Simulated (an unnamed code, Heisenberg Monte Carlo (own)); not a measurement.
**Fe: checking a spin model with pencil and paper**

Given the computed couplings of Fe, work out by hand what they imply, and check the program's own numbers.

Program: the unnamed code. Level of theory: PBEsol; plane-wave spin-polarised DFT, collinear, default PAW files, exchange couplings from one run's states. Results are calculated unless marked as measured.

The database entry behind the starting cell differs from later determinations by our own check (an axis about 0.7 % long against later determinations), so it need not match the best structure at ambient conditions.

In doubt: couplings from runs with rigid moments are approximate, which bears on exchange couplings and what follows from them.

**1. Starting point**

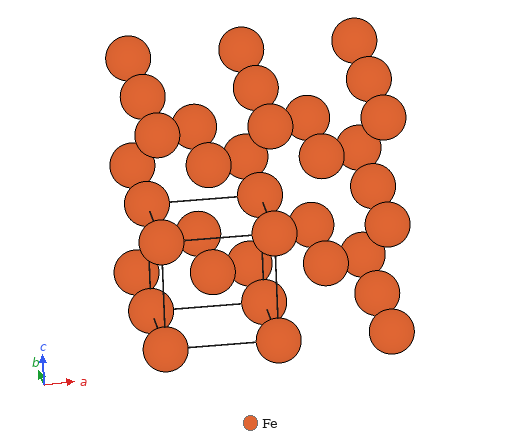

The cell as given, slightly off an axis (iron orange). 2×2×2 cells are drawn. This picture shows the conventional cell, with its axes. Some periodic images of atoms are drawn too.

**2. Given**

Contents of input.yaml:

```yaml
crystal:
  lattice:
    - [-1.443, 1.443, 1.443]
    - [1.443, -1.443, 1.443]
    - [1.443, 1.443, -1.443]
  atoms:
    - { symbol: Fe, position: [0.0, 0.0, 0.0], spin: 2.3 }
magnetization:
  spin_polarized: true
kpoints:
  mp_grid: { grid: [22, 22, 22] }
  band_path:
    path:
      - [0.0, 0.0, 0.0]
      - [0.5, -0.5, 0.5]
      - [0.0, 0.0, 0.5]
      - [0.0, 0.0, 0.0]
      - [0.25, 0.25, 0.25]
      - [0.5, -0.5, 0.5]
      - [0.25, 0.25, 0.25]
    npoints: 11
hamiltonian:
  xc: pbesol
scf:
  occupations: { method: fermi_dirac, width: 0.15 }
  lower_state_search: "off"
output:
  write_bands: true
  eigenstates:
    nscf_kmesh: { grid: [22, 22, 22] }
    top_band: c16
    exchange_couplings: { magnetic: [{ species: Fe }], moments: rigid }
checkpoint:
  read: ground.run
```

Command:

```console
$ dft run input.yaml --threads 4 --pin off --max-ram 8192MiB --backend cpu --events-out ev --progress --plain --runs-dir out
```

Numbers of over 12 decimals in the logs are rounded to 6 here.

Log:

```text
[...]
k-point 0 ↑: bands = [... 4 lower, 8.8466, 14.9034, 14.9034, 14.9034, 16.0774, 16.0774, 40.9037, 40.9037, ... 2 higher]
  k-point 1 ↑: bands = [... 4 lower, 8.9292, 14.8815, 14.9021, 14.9464, 16.0550, 16.0791, 40.3682, 40.7990, ... 2 higher]
  k-point 2 ↑: bands = [... 4 lower, 9.1738, 14.8180, 14.8937, 15.0733, 15.9976, 16.0844, 39.0235, 40.4220, ... 2 higher]
  k-point 327 ↓: bands = [... 4 lower, 14.3988, 14.3988, 19.4825, 19.4825, 19.4825, 26.8261, 26.8261, 26.8261, ... 2 higher]
[key lines of the parts left out:]
SCF converged after 2 iterations
Magnetization: 2.2762 μB (9.1381 up, 6.8619 down)
Free energy (F): -4448.810532 eV
Fermi energy:    17.157675 eV
```

Wall time 9.6 s (4 threads of Intel Xeon 6975P-C (Granite Rapids), shared host); peak memory 0.56 GiB.

This run about the ferromagnetic state, at rigid moments, gave the couplings below. The convention is E = −Σ J_ij e_i·e_j over ordered pairs of unit vectors, so every pair counts twice and J > 0 favours parallel moments. The Fe atoms that carry the moments see the same couplings, so one of them stands for all; s is +1 for neighbours whose moment is parallel in this state and −1 for opposed ones.

```csv
distance (Å),neighbours z,s,J (meV)
2.50,8,+1,14
2.89,6,+1,8.98
4.08,12,+1,0.192
4.79,24,+1,-1.25
5.00,8,+1,-0.0499
5.77,6,+1,-0.0454
6.29,24,+1,-0.0776
6.45,24,+1,0.108
7.07,24,+1,-0.0915
7.50,8,+1,0.861
7.50,24,+1,0.131
```

Shells beyond 7.50 Å are left out: from this cut on the running sum stays, over the next shells, within 2.5 % of the sum out to 10.3 Å, so closeness to the program's value is partly built in; the exercise shows the formula.

**3. Mean-field temperature**

In mean field each spin sees h = 2 J₀ m along its own direction, with J₀ = Σ z s J (the 2 comes from counting each pair twice). For classical unit spins m = coth x − 1/x with x = h/k_BT, which is x/3 for small x, so order sets in at k_BT = 2 J₀/3.

| distance (Å) | z × s × J | term (meV) | running J₀ (meV) | 2 J₀/3k_B (K) |
| --- | --- | --- | --- | --- |
| 2.50 | 8 × (+1) × (14) | 112 | 112 | 867 |
| 2.89 | 6 × (+1) × (8.98) | 53.9 | 166 | 1283 |
| 4.08 | 12 × (+1) × (0.192) | 2.30 | 168 | 1301 |
| 4.79 | 24 × (+1) × (-1.25) | -30 | 138 | 1069 |
| 5.00 | 8 × (+1) × (-0.0499) | -0.399 | 138 | 1066 |
| 5.77 | 6 × (+1) × (-0.0454) | -0.272 | 138 | 1064 |
| 6.29 | 24 × (+1) × (-0.0776) | -1.86 | 136 | 1049 |
| 6.45 | 24 × (+1) × (0.108) | 2.59 | 138 | 1070 |
| 7.07 | 24 × (+1) × (-0.0915) | -2.20 | 136 | 1053 |
| 7.50 | 8 × (+1) × (0.861) | 6.89 | 143 | 1106 |
| 7.50 | 24 × (+1) × (0.131) | 3.14 | 146 | 1130 |

With k_B = 0.08617 meV/K: T = 2 × 146.1 / (3 × 0.08617) = 1130 K. The program, summing all shells, gives 1110 K.

**4. Spin waves**

A small precession e_i ∝ exp(iq·R_i) about the ferromagnet obeys ħω(q) = (2g/μ)[J(0) − J(q)], without damping, with g = 2, μ = 2.289 the moment in Bohr magnetons that a rotation carries, and J(q) = Σ J cos(q·R). At the point P, q = (0.250, 0.250, 0.250) in fractions of the reciprocal vectors:

| distance (Å) | z | Σ cos(q·R) | (z − Σ cos) × J (meV) |
| --- | --- | --- | --- |
| 2.50 | 8 | 0.00 | 112 |
| 2.89 | 6 | -6.00 | 108 |
| 4.08 | 12 | 12.00 | 0 |
| 4.79 | 24 | 0.00 | -30 |
| 5.00 | 8 | -8.00 | -0.798 |
| 5.77 | 6 | 6.00 | 0 |
| 6.29 | 24 | 0.00 | -1.86 |
| 6.45 | 24 | -24.00 | 5.18 |
| 7.07 | 24 | 24.00 | 0 |
| 7.50 | 8 | 0.00 | 6.89 |
| 7.50 | 24 | 0.00 | 3.14 |

The sum is 202 meV, so ħω = 4 × 202.3 / 2.289 = 353 meV. The program's branch has 353 meV there.

**5. Long waves**

For small q, 1 − cos(q·R) ≈ (q·R)²/2, and the mean over directions gives q²R²/6. So ħω = D q² with D = (4/μ) Σ z J R²/6 = 282 meV Å² from the listed shells; the program's fit gives 215 meV Å². The weight R² lets far shells count more here than in J₀, so the short table is less accurate for D.

**6. Outcome**

```yaml
j0_from_the_table: 146 meV
mean_field_temperature_by_hand: 1130 K
mean_field_temperature_of_the_program: 1110 K
magnon_at_p_by_hand_and_by_the_program: 353 and 353 meV
spin_wave_stiffness_by_hand_and_by_the_program: 282 and 215 meV Å²
```

In words: The table gives J₀ = 146 meV and a mean-field temperature of 1130 K, 1.8 % from the program's value. Summed by distance, the neighbours at 2.50 Å support the order most, with 112 meV. The negative terms, 5 of 11, work against the order and lower J₀ by 34.7 meV together. Fluctuations lower the estimate: 760 K by Tyablikov, 793 K by Monte Carlo (own code), smoothed heat-capacity peak and 872 K by its susceptibility peak, against 1110 K in mean field.

Caveats: In sibling runs with other settings (the functional; 0 of 2 at rigid moments) the mean-field temperature, where this order stays the lowest by its couplings, runs from 949 to 1948 K. This exercise is set only for crystals whose listed pairs give the program's mean-field value within 4 %, so that agreement is no test of the method. Temperatures are for classical spins of fixed length. Couplings at rigid moments can miss size and sign. The cell is a database entry; whether it is the phase that this substance takes at low temperature was not checked, so the results belong to this structure alone. Left out of this account: 4 Monte Carlo runs that failed a check (kept pairs that miss the full mean field or do not join the spins in all directions, a cold end out of equilibrium, or a doubtful anisotropy). The program's own search for lower states was off in the run that this rests on.

[Logs and program files are shortened in this print: banners, set-up blocks, solver, clock and traceback lines can be left out without a mark of their own.]

[Logs are printed without paths, hosts, clocks, repeated set-up lines and the standing remarks that a program may print on its own settings, such as how far it seeks lower states.]

[Hosts, paths, dates, database ids (printed as entryN), source tags and the programs' standing remarks are cut or masked in the printed files.]

[Where a cell is said to come from a database of computed structures, the database is the Materials Project.]
